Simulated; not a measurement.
**CH₄FOSn radical: single points with varied inputs**

Aim: run CH₄FOSn radical under a spread of inputs, and see what each costs and gives.

The runs use an electronic-structure code, Gaussian basis; the settings change from run to run.

## (1) The geometry

An earlier PBE0-D4 in a triple-zeta def2 set relaxation fixed the geometry. Sn takes a core potential in def2 sets; no spin-orbit term is included.

SMILES `[CH3][Sn]([OH])[F]`, 8 atoms, charge 0, spin multiplicity 2.

Atoms are counted from 1 here; the program's logs count them from 0.

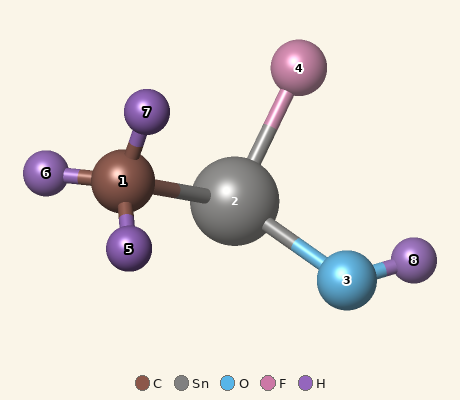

The structure; carbon brown, tin grey, oxygen blue, fluorine pink, hydrogen purple; atoms are numbered from 1 in the order of the file.

## (2) BLYP/x2c-TZVPPall

Options: restricted open-shell orbitals, D4 dispersion.

The input, in.yaml:

```yaml
crystal:
  periodic: [false, false, false]
  atoms:
    - {symbol: C, position_ang: [0.357806, 1.043073, -0.793790]}
    - {symbol: Sn, position_ang: [-0.841175, -0.633714, -0.109856]}
    - {symbol: O, position_ang: [-0.645442, -0.615431, 1.849502]}
    - {symbol: F, position_ang: [0.163500, -2.227078, -0.584549]}
    - {symbol: H, position_ang: [0.324784, 1.796213, -0.007659]}
    - {symbol: H, position_ang: [-0.025229, 1.433225, -1.733388]}
    - {symbol: H, position_ang: [1.363725, 0.640275, -0.914986]}
    - {symbol: H, position_ang: [-0.605768, -1.493662, 2.238927]}
basis:
  gaussian: {orbitals: x2c-TZVPPall}
magnetization: {spin_polarized: false, initial_magnetization: 1}
hamiltonian: {xc: {name: BLYP}, dispersion: d4}
output: {forces: true}
```

On the command line:

```sh
> dft run in.yaml --threads 4 --pin off --events-out ev --progress --plain --max-ram 10444MiB
```

Output, cut to the lines that bear on the results:

```text
Functional definition: BLYP
  name "BLYP"
  cite "Becke, Phys. Rev. A 38, 3098 (1988) doi:10.1103/PhysRevA.38.3098"
  cite "Lee, Yang & Parr, Phys. Rev. B 37, 785 (1988) doi:10.1103/PhysRevB.37.785"
[...]
1291 factors; their error is unknown
[...]
mean field -173953.64160851 eV, -6392.6784190996 hartree, gradient 1.7e-5 eV, S^2 0.750000; 0 other end points of the search recorded, 0 dependent functions left out
[...]
reference -173953.64193343 eV, -6392.6784310403 hartree; 39, 38 occupied and 170, 171 virtual orbitals, 1291 factors
Total energy: -173953.95036623 eV, -6392.6897657365 hartree
Relativity: scalar
Atom 0 at     0.357806     1.043073    -0.793790 Å, force     0.330503     0.392055    -0.121980 eV/Å
Atom 1 at    -0.841175    -0.633714    -0.109856 Å, force    -1.072544     0.259995    -0.594733 eV/Å
Atom 2 at    -0.645442    -0.615431     1.849502 Å, force     0.113681     0.513929     0.747164 eV/Å
Atom 3 at     0.163500    -2.227078    -0.584549 Å, force     0.531528    -0.785131    -0.245337 eV/Å
Atom 4 at     0.324784     1.796213    -0.007659 Å, force    -0.001957     0.104194     0.088977 eV/Å
Atom 5 at    -0.025229     1.433225    -1.733388 Å, force    -0.054002     0.041946    -0.111974 eV/Å
Atom 6 at     1.363725     0.640275    -0.914986 Å, force     0.130060    -0.037773    -0.020998 eV/Å
Atom 7 at    -0.605768    -1.493662     2.238927 Å, force     0.022730    -0.489215     0.258880 eV/Å
Dipole moment:    -0.190097     0.348633    -0.129554 e Å
```

Run time: 2.4 s. Hardware: 4 threads of Intel Xeon 6975P-C, shared host; peak memory 0.4 GiB.

Largest force 1.254 eV/Å, dipole 2.01 D.

## (3) wB97M-V/STO-3G

Set apart from the defaults: multiplicity 4, a grid of angular degree 47, finite nuclei.

Edit in.yaml of step 2 so:

```diff
@@ -12,5 +12,5 @@
 basis:
-  gaussian: {orbitals: x2c-TZVPPall}
-magnetization: {spin_polarized: false, initial_magnetization: 1}
-hamiltonian: {xc: {name: BLYP}, dispersion: d4}
+  gaussian: {orbitals: STO-3G, final_grid: {core_spheres: 20, valence_spheres: 16, degree: 47}, nuclear_model: gaussian}
+magnetization: {spin_polarized: true, initial_magnetization: 3}
+hamiltonian: {xc: {name: wB97M-V}}
 output: {forces: true}
```

Same command.

Output, cut to the lines that bear on the results:

```text
Functional definition: wB97M-V
  name "wB97M-V"
  cite "Mardirossian & Head-Gordon, J. Chem. Phys. 144, 214110 (2016) doi:10.1063/1.4952647"
  cite "Becke, J. Chem. Phys. 107, 8554 (1997) doi:10.1063/1.475007"
  cite "Vydrov & Van Voorhis, J. Chem. Phys. 133, 244103 (2010) doi:10.1063/1.3521275"
  # Of w^i u^j: cxij and so on, Table III.
[...]
  gx(w, u) = 1 - cx + cx01*u + cx10*w
  gss(w, u) = css00 + css04*u^4 + css10*w + css20*w^2 + css43*w^4*u^3
  gos(w, u) = cos00 + cos10*w + (cos20 + cos21*u)*w^2 + (cos60 + cos61*u)*w^6
[...]
      + integral(e_c_pw_mod_opposite_spin*gos(b97_w_opposite, b97_u_opposite)) + vv10(b, c)
632 factors; integrals over basis functions are off by at most 3.1e-5 eV
150 factors; integrals over basis functions are off by at most 1.3e-6 eV
[...]
mean field -168102.89687586 eV, -6177.6675159517 hartree, gradient 2.0e-7 eV, S^2 3.757163; 6 other end points of the search recorded, 0 dependent functions left out
[...]
reference -168102.89690140 eV, -6177.6675168905 hartree; 40, 37 occupied and 6, 9 virtual orbitals, 632 factors
Total energy: -168102.89690140 eV, -6177.6675168905 hartree
Atom 0 at     0.357806     1.043073    -0.793790 Å, force    -1.085162    -1.716984     0.955949 eV/Å
Atom 1 at    -0.841175    -0.633714    -0.109856 Å, force    -4.025425     7.131333     0.975700 eV/Å
Atom 2 at    -0.645442    -0.615431     1.849502 Å, force     0.053461     3.419670    -0.837622 eV/Å
Atom 3 at     0.163500    -2.227078    -0.584549 Å, force     4.084405    -6.741679    -1.675587 eV/Å
Atom 4 at     0.324784     1.796213    -0.007659 Å, force     0.333578     0.404353    -0.151489 eV/Å
Atom 5 at    -0.025229     1.433225    -1.733388 Å, force     0.122993     0.222249    -0.137590 eV/Å
Atom 6 at     1.363725     0.640275    -0.914986 Å, force     0.363122     0.618938    -0.205782 eV/Å
Atom 7 at    -0.605768    -1.493662     2.238927 Å, force     0.153028    -3.337881     1.076422 eV/Å
Dipole moment:     0.069555    -0.534559    -0.064813 e Å
```

Run time: 5 s. Hardware: 4 threads of Intel Xeon 6975P-C, shared host; peak memory 0.34 GiB.

Largest force 8.247 eV/Å, dipole 2.61 D, ⟨S²⟩ 3.757.

## (4) CAM-B3LYP/STO-3G

This run has charge +1, multiplicity 1, a point charge of 1.00 e beside it.

Edit in.yaml of step 3 so:

```diff
@@ -12,5 +12,5 @@
 basis:
-  gaussian: {orbitals: STO-3G, final_grid: {core_spheres: 20, valence_spheres: 16, degree: 47}, nuclear_model: gaussian}
-magnetization: {spin_polarized: true, initial_magnetization: 3}
-hamiltonian: {xc: {name: wB97M-V}}
+  gaussian: {orbitals: STO-3G, point_charges: [{charge: 1.00, position_ang: [4.281, 0.293, -0.568]}]}
+total_charge: 1
+hamiltonian: {xc: {name: CAM-B3LYP}}
 output: {forces: true}
```

The command is unchanged.

Output, cut to the lines that bear on the results:

```text
Functional definition: CAM-B3LYP
  name "CAM-B3LYP"
  cite "Yanai, Tew & Handy, Chem. Phys. Lett. 393, 51 (2004) doi:10.1016/j.cplett.2004.06.011"
  cite "Iikura, Tsuneda, Yanai & Hirao, J. Chem. Phys. 115, 3540 (2001) doi:10.1063/1.1383587"
  cite "Becke, Phys. Rev. A 38, 3098 (1988) doi:10.1103/PhysRevA.38.3098"
  cite "Lee, Yang & Parr, Phys. Rev. B 37, 785 (1988) doi:10.1103/PhysRevB.37.785"
  cite "Vosko, Wilk & Nusair, Can. J. Phys. 58, 1200 (1980) doi:10.1139/p80-159"
[...]
  # Exact exchange under (alpha + beta erf(omega r))/r, Becke's under what is left of 1/r.
[...]
631 factors; integrals over basis functions are off by at most 3.1e-5 eV
157 factors; integrals over basis functions are off by at most 2.2e-6 eV
[...]
mean field -168103.95589159 eV, -6177.7064340620 hartree, gradient 6.7e-5 eV, S^2 0.000000; 0 other end points of the search recorded, 0 dependent functions left out
[...]
reference -168103.95598170 eV, -6177.7064373736 hartree; 38, 38 occupied and 8, 8 virtual orbitals, 631 factors
Total energy: -168103.95598170 eV, -6177.7064373736 hartree
Atom 0 at     0.357806     1.043073    -0.793790 Å, force    -1.643792    -1.274900     0.365394 eV/Å
Atom 1 at    -0.841175    -0.633714    -0.109856 Å, force     2.919093    -0.747375     1.755108 eV/Å
Atom 2 at    -0.645442    -0.615431     1.849502 Å, force    -0.557742     3.260220    -3.433776 eV/Å
Atom 3 at     0.163500    -2.227078    -0.584549 Å, force    -1.385123     1.294194     0.262270 eV/Å
Atom 4 at     0.324784     1.796213    -0.007659 Å, force     0.084347     0.357843     0.044446 eV/Å
Atom 5 at    -0.025229     1.433225    -1.733388 Å, force     0.161674     0.366343    -0.268531 eV/Å
Atom 6 at     1.363725     0.640275    -0.914986 Å, force     0.098917    -0.015178    -0.114135 eV/Å
Atom 7 at    -0.605768    -1.493662     2.238927 Å, force    -0.164446    -3.316647     1.428418 eV/Å
Dipole moment:    -0.540880    -0.084378    -0.002815 e Å
```

Run time: 0.55 s. Hardware: 4 threads of Intel Xeon 6975P-C, shared host.

Largest force 4.768 eV/Å.

## (5) BHLYP/def2-SVPD

Options: finite nuclei, D3(BJ) dispersion, the search for lower states set to light.

Edit in.yaml of step 4 so:

```diff
@@ -12,5 +12,6 @@
 basis:
-  gaussian: {orbitals: STO-3G, point_charges: [{charge: 1.00, position_ang: [4.281, 0.293, -0.568]}]}
-total_charge: 1
-hamiltonian: {xc: {name: CAM-B3LYP}}
+  gaussian: {orbitals: def2-SVPD, nuclear_model: gaussian}
+magnetization: {spin_polarized: true, initial_magnetization: 1}
+hamiltonian: {xc: {name: BHLYP}, dispersion: d3bj}
+scf: {lower_state_search: light}
 output: {forces: true}
```

Same command.

Output, cut to the lines that bear on the results:

```text
Functional definition: BHLYP
  name "BHLYP"
  cite "Becke, J. Chem. Phys. 98, 1372 (1993) doi:10.1063/1.464304"
  cite "Becke, Phys. Rev. A 38, 3098 (1988) doi:10.1103/PhysRevA.38.3098"
  cite "Lee, Yang & Parr, Phys. Rev. B 37, 785 (1988) doi:10.1103/PhysRevB.37.785"
[...]
1386 factors; integrals over basis functions are off by at most 1.2e-3 eV
[...]
mean field -11689.34843972 eV, -429.5756318348 hartree, gradient 4.7e-5 eV, S^2 0.759177; 0 other end points of the search recorded, 0 dependent functions left out
[...]
reference -11689.34862003 eV, -429.5756384609 hartree; 25, 24 occupied and 105, 106 virtual orbitals, 1386 factors
Total energy: -11689.56115892 eV, -429.5834491212 hartree
Atom 0 at     0.357806     1.043073    -0.793790 Å, force     0.028121     0.042464    -0.053368 eV/Å
Atom 1 at    -0.841175    -0.633714    -0.109856 Å, force    -0.380572     0.385335    -0.318672 eV/Å
Atom 2 at    -0.645442    -0.615431     1.849502 Å, force     0.057388    -0.488845     0.481242 eV/Å
Atom 3 at     0.163500    -2.227078    -0.584549 Å, force     0.248644    -0.383902    -0.090001 eV/Å
Atom 4 at     0.324784     1.796213    -0.007659 Å, force     0.009135     0.011325    -0.003351 eV/Å
Atom 5 at    -0.025229     1.433225    -1.733388 Å, force     0.025504     0.027708    -0.009344 eV/Å
Atom 6 at     1.363725     0.640275    -0.914986 Å, force     0.007449     0.016146     0.006175 eV/Å
Atom 7 at    -0.605768    -1.493662     2.238927 Å, force     0.004330     0.389769    -0.012679 eV/Å
Dipole moment:    -0.262873     0.415657    -0.211724 e Å
```

Run time: 2.2 s. Hardware: 4 threads of Intel Xeon 6975P-C, shared host; peak memory 0.46 GiB.

Largest force 0.688 eV/Å, dipole 2.57 D, ⟨S²⟩ 0.759.

## (6) B2GP-PLYP/x2c-TZVPPall

Set apart from the defaults: finite nuclei.

Edit in.yaml of step 5 so:

```diff
@@ -12,6 +12,4 @@
 basis:
-  gaussian: {orbitals: def2-SVPD, nuclear_model: gaussian}
+  gaussian: {orbitals: x2c-TZVPPall, nuclear_model: gaussian}
 magnetization: {spin_polarized: true, initial_magnetization: 1}
-hamiltonian: {xc: {name: BHLYP}, dispersion: d3bj}
-scf: {lower_state_search: light}
-output: {forces: true}
+hamiltonian: {xc: {name: B2GP-PLYP}}
```

The command is unchanged.

Output, cut to the lines that bear on the results:

```text
Functional definition: B2GP-PLYP
  name "B2GP-PLYP"
  cite "Karton, Tarnopolsky, Lamère, Schatz & Martin, J. Phys. Chem. A 112, 12868 (2008) doi:10.1021/jp801805p"
  cite "Becke, Phys. Rev. A 38, 3098 (1988) doi:10.1103/PhysRevA.38.3098"
  cite "Lee, Yang & Parr, Phys. Rev. B 37, 785 (1988) doi:10.1103/PhysRevB.37.785"
[...]
1478 factors; integrals over basis functions are off by at most 9.6e-4 eV
[...]
mean field -173906.15439165 eV, -6390.9332960681 hartree, gradient 7.5e-6 eV, S^2 0.762683; 0 other end points of the search recorded, 0 dependent functions left out
21 core orbitals not correlated: weight in the atoms' cores, before any rotation towards them, 1.000 or more for the frozen orbitals, at most 0.000 for the correlated occupied ones
reference -173906.15450354 eV, -6390.9333001799 hartree; 18, 17 occupied and 170, 171 virtual orbitals, 1478 factors
second order -31.08233043 eV of doubles, -0.00000000 eV of singles
Total energy: -173917.34414250 eV, -6391.3445118269 hartree
Relativity: scalar
```

It took 5.5 s on 4 threads of Intel Xeon 6975P-C, shared host; peak memory 0.77 GiB.

⟨S²⟩ 0.763.

(Part 1 of 2 ends here.)
